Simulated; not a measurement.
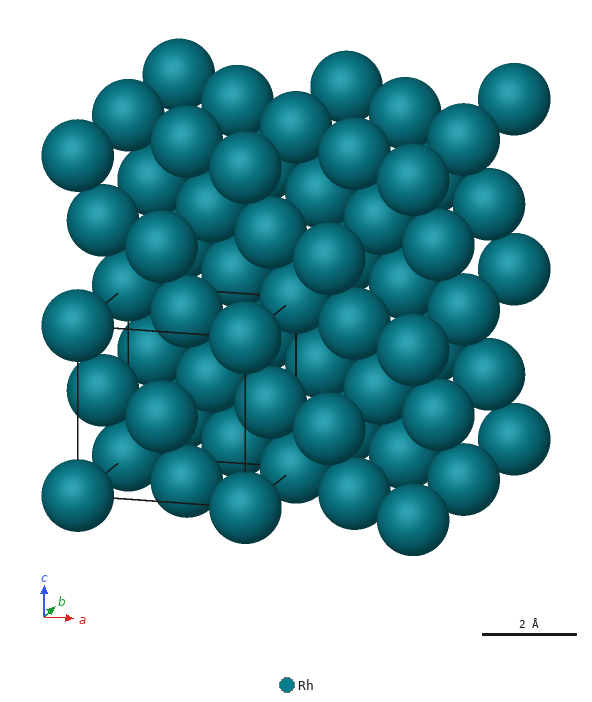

*The structure (spheres-only view of the cell 4 times as large as that of the calculation, set on its symmetry axes, repeated 2 × 2 × 2, seen slightly off an axis).*

**Rh: single-point calculation**

The run: single-point calculation of Rh (Fm-3m, 1 atom in the cell). Method and program: DFT, PBEsol, plane waves, PAW, no spin polarisation.

The structure derives from an entry of the Crystallography Open Database.

Input file
```yaml
crystal:
  lattice:
    - [0.0, 1.8716703459, 1.8716703459]
    - [1.8716703459, 0.0, 1.8716703459]
    - [1.8716703459, 1.8716703459, 0.0]
  atoms:
    - { symbol: Rh, position: [0.0, 0.0, 0.0] }
basis:
  ecutwfc: 420
kpoints:
  mp_grid: { grid: [20, 20, 20] }
hamiltonian:
  xc: pbesol
scf:
  occupations: { method: fermi_dirac, width: 0.15 }
  convergence: { dr2_threshold: 1.0e-05 }
  n_extra_bands: 8
output:
  forces: true
  eigenvalues: true
  stress: true
```

Hardware: 1 thread of Intel Xeon (Granite Rapids), 32 GiB of memory available, shared host.

Command:
```bash
dft run input.yaml --threads 1 --pin off --max-ram 3072MiB --backend cpu --events-out ev --progress --plain --runs-dir out
```

Output
```
Warning: scf.convergence.dr2_threshold = 1e-5 eV is looser than this run's default, which is 1e-7 eV or tighter. The error in the forces grows as the threshold's square root, so leave the key out unless less accurate forces are enough
Warning: output.stress: scf.convergence.dr2_threshold = 1e-5 eV is looser than the 1e-10 eV advised for a printed stress (1e-10 eV for each atom of the cell: 1). What an SCF threshold leaves in a stress goes as its square root, and in the free energy as the threshold itself, and one threshold admits the most on a small cell: of the crystals measured, under no hybrid functional and no lock of the moments, on runs that ended without the residual-converged pass, on stresses that held no estimate of that error, the worst erred by over 100 MPa in a component at 1e-7 eV an atom and by under 5 at 1e-10. Set scf.convergence.dr2_threshold to 1e-10 eV or tighter. The threshold is an SCF's pass mark: one that does not reach it within its budget of iterations ends unconverged, or closes short of it on a stop that the run arms, and scf.convergence.dr2_threshold's page says what that costs each kind of run
scf.n_extra_bands = 8 over 9 filled bands (N_el = 17.0): the run solves 17 bands
Engine: dft, x86_64-unknown-linux-gnu
Pseudopotentials: kind: paw
Pseudopotential: Rh, paw, valence charge 17, recommended cutoff 420 eV (normal), Rh.paw
Functional definition: PBEsol
  exchange = pbesol_x
  correlation = pbesol_c
Crystal: 1 atoms, lattice volume = 13.113 Å³
Basis set: ecut = 420 eV, 259 PW (Γ), exchange–correlation on 36×36×36 points (8 copies of the dense FFT grid, shifted against one another)
Bands: 17, of which v1, the nominal top of the filled ones, is band 9 counted from 1 (8 counted from 0)
Symmetry: 48 space group operations
Space group: Fm-3m (ITA 225), of the structure as read, at distance tolerance 2.4e-5 Å
k-points: 256 of 8000
Non-local potential: Rh, projectors of the file, l = 0: 3, l = 1: 2, l = 2: 2, l = 3: 1
PAW form: soft (Blöchl's): semilocal exchange-correlation on the pseudo side does not see the compensation charge
PAW frozen core: Rh, regenerated for the run's functional, and the local potential with it (the file was generated under x = pbe(κ = 0.804, μ = 0.2195149727645171), c = pbe(β = 0.06672455060314922))
PAW one-centre angular grid: Rh, 590 points (default); XC on 64 Gauss nodes
Initial density: superposition of atomic densities (neutral atoms: chi_scale 0, normalization atom), corrected by the library's trained network
Initial wavefunctions: pseudopotential atomic-orbital guess
Functional: x = pbesol(κ = 0.804, μ = 0.12345679012345678), c = pbesol(β = 0.046)
SCF iter   1: F=—  HF=-6338.782988 eV  |F-HF|=—  |Δ(HF+E_count)|=         —  Δρ=9.24e-3  dr2=8.01e-3  ethr=1.77e-3  ⟨swp⟩=5.0  Hψ=22109  notcnv=0  defer=127
preconditioner: auto → none  [metal: Δε(μ)=0.027 eV  Ē_g=22.306 eV  σ=0.150 eV  W_gap=0.05  n_scr=0 (ndim 8)  ℏωp=30.8 eV  f_vac=0.000  D(μ)=1.23/eV (n_scr^D=14)]
SCF iter   2: F=—  HF=-6338.780541 eV  |F-HF|=—  |Δ(HF+E_count)|=   2.45e-3  Δρ=3.43e-3  dr2=7.06e-4  ethr=4.71e-5  ⟨swp⟩=2.4  Hψ=8146  notcnv=0  defer=125
SCF iter   3: F=—  HF=-6338.780359 eV  |F-HF|=—  |Δ(HF+E_count)|=   1.82e-4  Δρ=1.52e-3  dr2=5.29e-5  ethr=4.15e-6  ⟨swp⟩=2.6  Hψ=5474  notcnv=0  defer=125
iter 4 did not close the SCF: its close was put off for the readings that it lacked (scf_convergence_deferred on its scf_iter line)
SCF iter   4: F=-6338.780360 eV  HF=-6338.780360 eV  |F-HF|=2.20e-7  |Δ(HF+E_count)|=   1.24e-6  Δρ=9.88e-5  dr2=6.35e-7  ethr=3.11e-7  ⟨swp⟩=2.0  Hψ=5733  notcnv=0  defer=125
iter 5 did not close the SCF: its close was put off for the readings that it lacked (scf_convergence_deferred on its scf_iter line)
SCF iter   5: F=-6338.780360 eV  HF=-6338.780360 eV  |F-HF|=8.11e-9  |Δ(HF+E_count)|=   4.72e-8  Δρ=1.96e-5  dr2=7.94e-9  ethr=3.74e-9  ⟨swp⟩=2.2  Hψ=4675  notcnv=0  defer=125
SCF iter   6: F=-6338.780360 eV  HF=-6338.780360 eV  |F-HF|=1.45e-10  |Δ(HF+E_count)|=   8.79e-9  Δρ=3.08e-6  dr2=3.50e-10  ethr=4.67e-11  ⟨swp⟩=5.2  Hψ=17610  notcnv=0
SCF 1 converged in 6 iterations: F = -6338.780360 eV  dr2 = 3.50e-10
  greatest PAW one-centre occupation: 1.000 electrons in one spin orbital (limit 2), on the Rh atom at site 0 (counted from 0), in its partial waves of l = 0
```

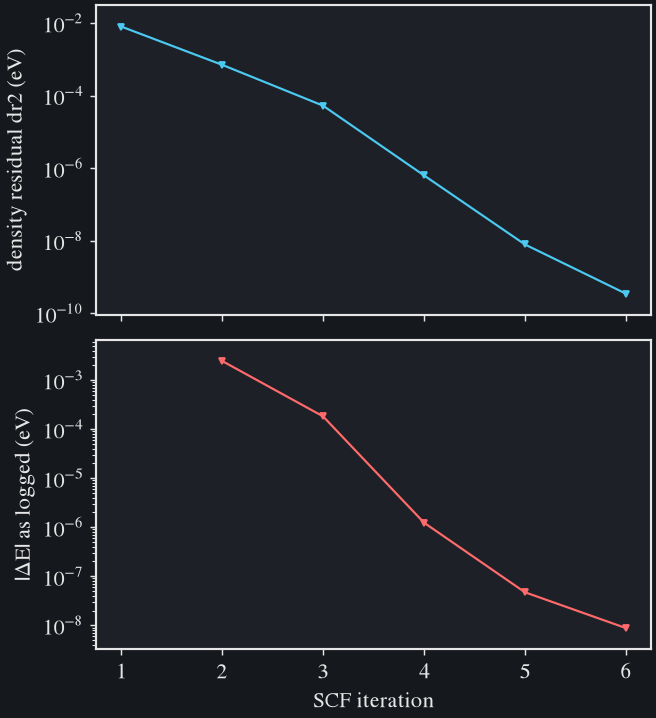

*Convergence of the self-consistent field: density residual dr2 and size of the energy change against the SCF iteration.*

The residual falls at every step.

```
SCF converged after 6 iterations
Free energy (F): -6338.780360 eV
Harris-Foulkes:  -6338.780360 eV  (|F-HF|=1.45e-10)
Internal energy: -6338.687274 eV  (E = F + TS)
E sigma→0 (E₀):  -6338.733817 eV
Entropy (-TS):   -0.093086 eV (-93.086 meV/atom)
Fermi energy:    23.625026 eV
--- Per-component energies (eV) ---
  E_band       = -66.851705
  E_kinetic    = 574.939912
  E_local      = -1505.577549  (includes V_loc(G=0)·N_el)
  E_nonlocal   = 356.376457
  E_hartree    = 528.997551
  E_xc         = -221.301556
  E_vxc        = -278.887376  (∫ρ·V_xc dr)
  E_paw        = -3523.887754  (= ΣΔE_a)
  E_vpaw       = -271.699640  (= ΣTr[D̂ρ^β])
  E_aug_tail   = 0.000785  (compensation charges beyond the density's cutoff)
  E_ewald      = -2548.511320
  E_core_change = 0.276200  (= ΣΔE_core)
  E_smearing   = -0.093086  (= −TS)
  E_closure    = 0.000000  (closes the sum)
  Σ components = -6338.780360   (vs F -6338.780360, Δ=0.00e0)
--- Forces (eV/Å), atoms counted from 1 ---
  atom   1  Rh    -0.00000000    -0.00000000     0.00000000
  max |Σ_I F_I| component: 3.29e-32 eV/Å
--- Stress (GPa, compression-positive) ---
       10.244003       0.000000      -0.000000
        0.000000      10.244003       0.000000
       -0.000000       0.000000      10.244003
  P = ⅓ Tr σ = 10.2440 GPa (102.440 kbar)
--- Band table (eV; the first three rows and the last of 256) ---
  k-point 0: bands = ["-55.3205", "-22.7424", "-22.7424", "-22.7424", "15.2289", "20.3072", "20.3072", "20.3072", "22.5815", "22.5815", "39.3068", "44.8833", "44.8833", "44.8833", "51.0254", "56.6745", "56.6745"]
  k-point 1: bands = ["-55.3171", "-22.7644", "-22.7453", "-22.7453", "15.3350", "20.2576", "20.3502", "20.3502", "22.5563", "22.5563", "39.4665", "44.3405", "45.0416", "45.0416", "51.6522", "55.9952", "56.3278"]
  k-point 2: bands = ["-55.3072", "-22.8283", "-22.7539", "-22.7539", "15.6416", "20.1290", "20.4660", "20.4660", "22.4973", "22.4973", "39.9087", "43.1373", "45.5041", "45.5041", "52.6426", "55.0205", "55.3175"]
  k-point 255: bands = ["-55.1348", "-23.3132", "-23.3132", "-23.0698", "18.2106", "19.5330", "19.5330", "22.3285", "24.7301", "33.5586", "33.5586", "35.2336", "36.7184", "49.4203", "49.4203", "54.0602", "59.3342"]
```

Summary

| quantity | value |
| --- | --- |
| outcome | converged |
| space group (tolerance 0.01 Å) | Fm-3m (225) |
| electrons treated | 17 |
| free energy | −6338.7804 eV |
| Fermi energy | 23.625 eV |
| gap on the k-point mesh | none (metallic) |
| pressure | 10.24 GPa |
| largest force (length of the vector) | under 0.001 eV/Å |
| wall time | 1.6 s |
| peak memory | 0.34 GiB |

Remarks

Settings chosen away from the usual ones: scf.convergence.dr2_threshold set to 1e-05; hamiltonian.xc set to pbesol (from pbe); scf.n_extra_bands set to 8. These settings are looser than, or depart from, a standard set-up, so the numbers are not reference values for this system. Results for this metal are sensitive to the k-point mesh. The program warns: the SCF threshold is loose for the printed forces; the SCF threshold is looser than advised for the printed stress.
